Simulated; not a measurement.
# Single-point calculation, with input and output: MnV (part 1 of 2)

MnV (4 atoms in the cell), computed with DFT, LDA, PAW with the program's default frozen-core files, scalar-relativistic, spin-polarised.

The structure derives from an entry of the Crystallography Open Database. It belongs to a series of runs on one base structure; here: moments start ++--, PAW files.

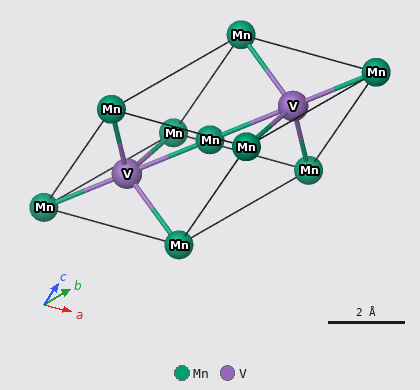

**Figure 1.** The structure (ball-and-stick view of the reduced cell, seen at an oblique angle). Near neighbours in the crystal (not all of them lie inside the picture): Mn has 8 V at 2.51 Å; V has 8 Mn at 2.51 Å.

## Input file
```yaml
crystal:
  lattice:
    - [2.9, 2.9, 0.0]
    - [2.9, 0.0, 2.9]
    - [2.9, 0.0, -2.9]
  atoms:
    - { symbol: Mn, position: [0.0, 0.0, 0.0], spin: 4.0 }
    - { symbol: Mn, position: [0.0, 0.5, 0.5], spin: 4.0 }
    - { symbol: V, position: [0.5, 0.25, 0.75], spin: -2.0 }
    - { symbol: V, position: [0.5, 0.75, 0.25], spin: -2.0 }
magnetization:
  spin_polarized: true
kpoints:
  mp_grid: { grid: [10, 10, 10] }
scf:
  occupations: { method: fermi_dirac, width: 0.05 }
  lower_state_search: "off"
hamiltonian:
  xc: lda
  pseudopotentials: { kind: paw }
output:
  forces: true
  stress: true
  eigenvalues: true
  populations: true
  write_density: true
  write_potential: true
  elf: true
  volumetric_format: npy
```

Command:
```bash
dft run input.yaml --threads 2 --pin off --max-ram 6144MiB --backend cpu --events-out ev --progress --plain --runs-dir out
```

## Output
```
Engine: dft, aarch64-unknown-linux-gnu
Pseudopotentials: kind: paw
Pseudopotential: Mn, paw, valence charge 15, recommended cutoff 420 eV (normal), Mn.paw
Pseudopotential: V, paw, valence charge 13, recommended cutoff 420 eV (normal), V.paw
Functional definition: SPW92
  exchange = slater_x
  correlation = pw_c
Crystal: 4 atoms, lattice volume = 48.778 Å³
Basis set: ecut = 420 eV, 941 PW (Γ)
Bands: 41, of which v1, the nominal top of the filled ones, is band 28 counted from 1 (27 counted from 0)
Symmetry: 96 space group operations
Space group: Pm-3m (ITA 221), of the structure as read, at distance tolerance 3.7e-5 Å
Magnetic group: BNS 221.92 (UNI 1594), of the structure as read, at distance tolerance 3.7e-5 Å
k-points: 47 of 1000
Non-local potential: Mn, projectors of the file, l = 0: 3, l = 1: 2, l = 2: 3, l = 3: 1
Non-local potential: V, projectors of the file, l = 0: 3, l = 1: 2, l = 2: 3, l = 3: 1
PAW form: soft (Blöchl's): semilocal exchange-correlation on the pseudo side does not see the compensation charge
PAW frozen core: Mn, regenerated for the run's functional, and the local potential with it (the file was generated under x = pbe(κ = 0.804, μ = 0.2195149727645171), c = pbe(β = 0.06672455060314922))
PAW frozen core: V, regenerated for the run's functional, and the local potential with it (the file was generated under x = pbe(κ = 0.804, μ = 0.2195149727645171), c = pbe(β = 0.06672455060314922))
PAW one-centre angular grid: Mn, 590 points (default); XC on 64 Gauss nodes
PAW one-centre angular grid: V, 590 points (default); XC on 64 Gauss nodes
Initial density: superposition of atomic densities (chi_scale 0.1, normalization cell)
Starting moments: Σ|m| = 12 μB on 4 of 4 sites
Initial wavefunctions: pseudopotential atomic-orbital guess
Functional: x = slater, c = lda
SCF iter   1: F=—  HF=-13403.253955 eV  |F-HF|=—  |Δ(HF+E_count)|=         —  Δρ=1.53e-1 (↑1.37e-1 ↓1.53e-1)  dr2=4.82e0  dr2_m=8.33e0  M=1.236 μB ∫|m|=6.972 μB  β_m=0.30  ethr=3.10e-3  ⟨swp⟩=4.0  Hψ=11802  notcnv=0  defer=2
preconditioner: auto → Kerker (q_TF=auto, 2.792 Å⁻¹)  [metal: Δε(μ)=0.024 eV  Ē_g=6.044 eV  σ=0.050 eV  W_gap=0.12  n_scr=14 (ndim 8)  ℏωp=26.0 eV  f_vac=0.000  D(μ)=2.89/eV (n_scr^D=26)]
spin=Collinear: Kerker preconditioning applied to the charge; magnetization (m = ρ↑ − ρ↓) channel mixes plain (no charge-response kernel on spin).
SCF iter   2: F=—  HF=-13403.250167 eV  |F-HF|=—  |Δ(HF+E_count)|=   3.79e-3  Δρ=1.30e-1 (↑1.30e-1 ↓8.11e-2)  dr2=1.60e0  dr2_m=4.73e0  M=0.886 μB ∫|m|=6.934 μB  β_m=0.30  ethr=3.10e-3  ⟨swp⟩=2.5  Hψ=6983  notcnv=0  defer=277
SCF iter   3: F=—  HF=-13403.506959 eV  |F-HF|=—  |Δ(HF+E_count)|=   2.57e-1  Δρ=9.63e-2 (↑6.88e-2 ↓9.63e-2)  dr2=1.29e0  dr2_m=2.88e0  M=0.882 μB ∫|m|=6.499 μB  β_m=0.30  ethr=2.86e-3  ⟨swp⟩=2.5  Hψ=5471  notcnv=0  defer=274
SCF iter   4: F=—  HF=-13403.630580 eV  |F-HF|=—  |Δ(HF+E_count)|=   1.24e-1  Δρ=6.50e-2 (↑6.50e-2 ↓5.65e-2)  dr2=7.86e-2  dr2_m=1.62e0  M=0.720 μB ∫|m|=6.431 μB  β_m=0.30  ethr=2.31e-3  ⟨swp⟩=2.1  Hψ=5542  notcnv=0  defer=249
SCF iter   5: F=—  HF=-13403.824493 eV  |F-HF|=—  |Δ(HF+E_count)|=   1.94e-1  Δρ=6.47e-2 (↑4.32e-2 ↓6.47e-2)  dr2=3.41e-1  dr2_m=1.29e0  M=0.668 μB ∫|m|=5.961 μB  β_m=0.30  ethr=1.40e-4  ⟨swp⟩=3.0  Hψ=7184  notcnv=0  defer=205
SCF iter   6: F=—  HF=-13403.929226 eV  |F-HF|=—  |Δ(HF+E_count)|=   1.05e-1  Δρ=4.52e-2 (↑4.48e-2 ↓4.52e-2)  dr2=7.26e-4  dr2_m=9.05e-1  M=0.564 μB ∫|m|=5.717 μB  β_m=0.30  ethr=1.40e-4  ⟨swp⟩=2.3  Hψ=5750  notcnv=0  defer=205
SCF iter   7: F=—  HF=-13404.015622 eV  |F-HF|=—  |Δ(HF+E_count)|=   8.64e-2  Δρ=4.10e-2 (↑3.86e-2 ↓4.10e-2)  dr2=5.69e-3  dr2_m=7.09e-1  M=0.497 μB ∫|m|=5.410 μB  β_m=0.30  ethr=1.30e-6  ⟨swp⟩=2.1  Hψ=7303  notcnv=0  defer=205
SCF iter   8: F=—  HF=-13404.095062 eV  |F-HF|=—  |Δ(HF+E_count)|=   7.94e-2  Δρ=3.77e-2 (↑3.77e-2 ↓2.89e-2)  dr2=1.23e-1  dr2_m=4.82e-1  M=0.434 μB ∫|m|=5.240 μB  β_m=0.30  ethr=1.30e-6  ⟨swp⟩=3.0  Hψ=8536  notcnv=0  defer=199
SCF iter   9: F=—  HF=-13404.134650 eV  |F-HF|=—  |Δ(HF+E_count)|=   3.96e-2  Δρ=3.46e-2 (↑3.12e-2 ↓3.46e-2)  dr2=1.95e-2  dr2_m=4.81e-1  M=0.393 μB ∫|m|=4.855 μB  β_m=0.30  ethr=1.30e-6  ⟨swp⟩=2.8  Hψ=8439  notcnv=0  defer=189
SCF iter  10: F=—  HF=-13404.180840 eV  |F-HF|=—  |Δ(HF+E_count)|=   4.62e-2  Δρ=3.15e-2 (↑2.85e-2 ↓3.15e-2)  dr2=1.80e-2  dr2_m=3.99e-1  M=0.350 μB ∫|m|=4.592 μB  β_m=0.30  ethr=1.30e-6  ⟨swp⟩=2.1  Hψ=7172  notcnv=0  defer=187
SCF iter  11: F=—  HF=-13404.220370 eV  |F-HF|=—  |Δ(HF+E_count)|=   3.95e-2  Δρ=2.95e-2 (↑2.60e-2 ↓2.95e-2)  dr2=2.36e-2  dr2_m=3.40e-1  M=0.313 μB ∫|m|=4.336 μB  β_m=0.30  ethr=1.30e-6  ⟨swp⟩=2.0  Hψ=6892  notcnv=0  defer=187
SCF iter  12: F=—  HF=-13404.255218 eV  |F-HF|=—  |Δ(HF+E_count)|=   3.48e-2  Δρ=2.83e-2 (↑2.36e-2 ↓2.83e-2)  dr2=3.67e-2  dr2_m=2.96e-1  M=0.280 μB ∫|m|=4.089 μB  β_m=0.30  ethr=1.30e-6  ⟨swp⟩=2.0  Hψ=6604  notcnv=0  defer=187
SCF iter  13: F=—  HF=-13404.289613 eV  |F-HF|=—  |Δ(HF+E_count)|=   3.44e-2  Δρ=2.87e-2 (↑2.13e-2 ↓2.87e-2)  dr2=8.39e-2  dr2_m=2.68e-1  M=0.251 μB ∫|m|=3.837 μB  β_m=0.30  ethr=1.30e-6  ⟨swp⟩=2.0  Hψ=6671  notcnv=0  defer=187
Mixer restart at iter 13: flushing history
spin-set hold released at iteration 13 (site moments contracting): the magnetisation degrees of freedom join the quasi-Newton model from the next iteration; the mixer history was flushed
SCF iter  14: F=—  HF=-13404.313869 eV  |F-HF|=—  |Δ(HF+E_count)|=   2.43e-2  Δρ=2.88e-2 (↑2.88e-2 ↓1.35e-2)  dr2=1.10e-1  dr2_m=1.98e-1  M=0.232 μB ∫|m|=3.695 μB  β_m=0.65  ethr=1.30e-6  ⟨swp⟩=2.7  Hψ=7757  notcnv=0  defer=187
SCF iter  15: F=—  HF=-13404.447975 eV  |F-HF|=—  |Δ(HF+E_count)|=   1.34e-1  Δρ=5.31e-2 (↑9.71e-3 ↓5.31e-2)  dr2=2.18e0  dr2_m=2.12e-1  M=0.165 μB ∫|m|=3.132 μB  β_m=0.12  ethr=1.30e-6  ⟨swp⟩=3.2  Hψ=9172  notcnv=0  defer=187  recentre
SCF iter  16: F=—  HF=-13404.346770 eV  |F-HF|=—  |Δ(HF+E_count)|=   1.01e-1  Δρ=2.16e-2 (↑2.16e-2 ↓1.65e-2)  dr2=1.82e-2  dr2_m=1.58e-1  M=0.210 μB ∫|m|=3.327 μB  β_m=0.18  ethr=1.30e-6  ⟨swp⟩=3.1  Hψ=9134  notcnv=0  defer=187
SCF iter  17: F=—  HF=-13404.415564 eV  |F-HF|=—  |Δ(HF+E_count)|=   6.88e-2  Δρ=1.12e-2 (↑1.11e-2 ↓1.12e-2)  dr2=4.91e-4  dr2_m=5.58e-2  M=0.163 μB ∫|m|=2.453 μB  β_m=0.71  ethr=1.30e-6  ⟨swp⟩=2.9  Hψ=8536  notcnv=0  defer=187
SCF iter  18: F=—  HF=-13404.475293 eV  |F-HF|=—  |Δ(HF+E_count)|=   5.97e-2  Δρ=4.91e-3 (↑4.91e-3 ↓4.85e-3)  dr2=3.62e-3  dr2_m=9.26e-3  M=0.064 μB ∫|m|=1.059 μB  β_m=0.86  ethr=8.76e-7  ⟨swp⟩=3.1  Hψ=8756  notcnv=0  defer=187
SCF iter  19: F=—  HF=-13404.487048 eV  |F-HF|=—  |Δ(HF+E_count)|=   1.18e-2  Δρ=3.30e-3 (↑1.59e-3 ↓3.30e-3)  dr2=7.08e-3  dr2_m=1.60e-3  M=-0.022 μB ∫|m|=0.356 μB  β_m=0.88  ethr=8.76e-7  ⟨swp⟩=3.0  Hψ=8774  notcnv=0  defer=190
SCF iter  20: F=—  HF=-13404.488006 eV  |F-HF|=—  |Δ(HF+E_count)|=   9.58e-4  Δρ=1.67e-3 (↑1.67e-3 ↓6.84e-4)  dr2=1.49e-3  dr2_m=4.22e-4  M=-0.011 μB ∫|m|=0.197 μB  β_m=0.94  ethr=8.76e-7  ⟨swp⟩=2.0  Hψ=6779  notcnv=0  defer=190
SCF iter  21: F=—  HF=-13404.488380 eV  |F-HF|=—  |Δ(HF+E_count)|=   3.74e-4  Δρ=5.30e-4 (↑5.29e-4 ↓5.30e-4)  dr2=6.51e-4  dr2_m=2.25e-7  M=0.000 μB ∫|m|=0.002 μB  β_m=0.97  ethr=8.76e-7  ⟨swp⟩=2.0  Hψ=5772  notcnv=0  defer=190
SCF iter  22: F=—  HF=-13404.488342 eV  |F-HF|=—  |Δ(HF+E_count)|=   3.77e-5  Δρ=1.01e-4 (↑1.01e-4 ↓2.99e-5)  dr2=5.73e-6  dr2_m=1.35e-6  M=0.001 μB ∫|m|=0.010 μB  β_m=0.98  ethr=8.76e-7  ⟨swp⟩=1.1  Hψ=3684  notcnv=0  defer=190
SCF iter  23: F=—  HF=-13404.488350 eV  |F-HF|=—  |Δ(HF+E_count)|=   7.73e-6  Δρ=8.40e-5 (↑8.40e-5 ↓6.65e-5)  dr2=1.33e-5  dr2_m=7.38e-8  M=0.000 μB ∫|m|=0.002 μB  β_m=0.98  ethr=1.02e-8  ⟨swp⟩=2.1  Hψ=4633  notcnv=0  defer=190
iter 24 did not close the SCF: its close was put off for a magnetic moment that had not settled (scf_convergence_deferred on its scf_iter line)
SCF iter  24: F=-13404.488349 eV  HF=-13404.488349 eV  |F-HF|=3.52e-8  |Δ(HF+E_count)|=   6.63e-7  Δρ=7.87e-6 (↑7.87e-6 ↓3.20e-6)  dr2=4.16e-8  dr2_m=2.86e-9  M=0.000 μB ∫|m|=0.000 μB  β_m=0.99  ethr=1.79e-10  ⟨swp⟩=10.7  Hψ=21482  notcnv=0
iter 25 did not close the SCF: its close was put off for a magnetic moment that had not settled (scf_convergence_deferred on its scf_iter line)
SCF iter  25: F=-13404.488349 eV  HF=-13404.488349 eV  |F-HF|=2.28e-9  |Δ(HF+E_count)|=   8.24e-9  Δρ=1.43e-6 (↑1.43e-6 ↓7.24e-7)  dr2=2.46e-9  dr2_m=5.84e-11  M=0.000 μB ∫|m|=0.000 μB  β_m=1.00  ethr=7.43e-11  ⟨swp⟩=4.7  Hψ=17152  notcnv=0
SCF iter  26: F=-13404.488349 eV  HF=-13404.488349 eV  |F-HF|=0.00e0  |Δ(HF+E_count)|=  2.47e-10  Δρ=1.28e-7 (↑8.79e-8 ↓1.28e-7)  dr2=4.31e-12  dr2_m=3.91e-12  M=0.000 μB ∫|m|=0.000 μB  ethr=4.40e-12  ⟨swp⟩=4.0  Hψ=15760  notcnv=0
WARN: the starting moments were not kept: the SCF closed with an absolute magnetisation of 1.9e-5 μB, where they sum to 12 μB in size (4 sites). That is at most 0.1 of that sum. Measured as dr2_m measures the in/out step, that magnetisation stands 1.0e-10 eV from none, at or under the dr2_threshold of 1.0e-7 eV: it is no larger than a step whose dr2_m would equal this threshold. The system may hold no moment; this SCF shows only that its start led to no more than that. To try another start: raise the starting moments (crystal.atoms[].spin, magnetization.per_species, magnetization.initial_magnetization, or on a non-collinear deck that types none of these the spinor_matrix: blocks that start its atoms; where the total moment is fixed, keep their sum and leave initial_magnetization as it is; typed ones take the place of any that the run laid by itself, positive ones on a crystal's lanthanoids without a Hubbard term where scf.initial_density.shell_occupations: [] is typed) or, if the notice of its spin-set hold's release reads "site moments contracting" or "site moments show no strong build", lengthen the hold (scf.mixing.spin_hold: { on: { confirm: 4 } }). Each may lead to a state that holds a moment. A second SCF, from the converged charge density, with the starting moments and any scf.initial_density.shell_occupations laid on it anew, would have followed, and was not run: the deck does not ask for one (magnetization.retry_lost_moments is false, the default). To let it run, set magnetization.retry_lost_moments: true and run the deck again, where that key's refused combinations let it; where memory then withholds it, that run's warning says so.
SCF 1 converged in 26 iterations: F = -13404.488349 eV  dr2 = 4.31e-12
  greatest PAW one-centre occupation: 1.000 electrons in one spin orbital (limit 2), on the Mn atom at site 1 (counted from 0), in its partial waves of l = 0
```

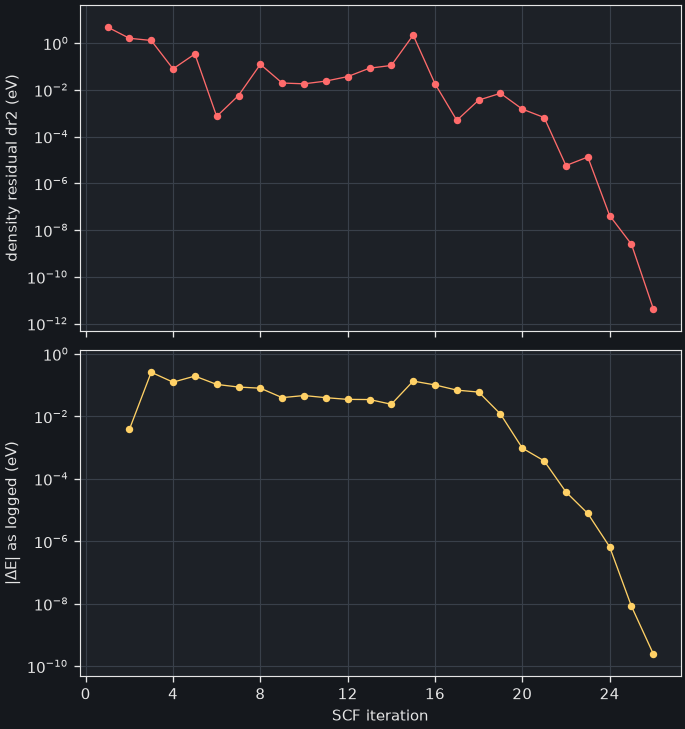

**Figure 2.** Convergence of the self-consistent field: density residual dr2 and size of the energy change against the SCF iteration. The residual falls unevenly and jumps up by a factor of two or more 7 times on the way down.

The run behind this (4 atoms in its input) took 13 s (wall time) on 2 threads of Arm Neoverse V2, with a peak memory of 0.43 GiB. The host was shared, and the program was a development build.
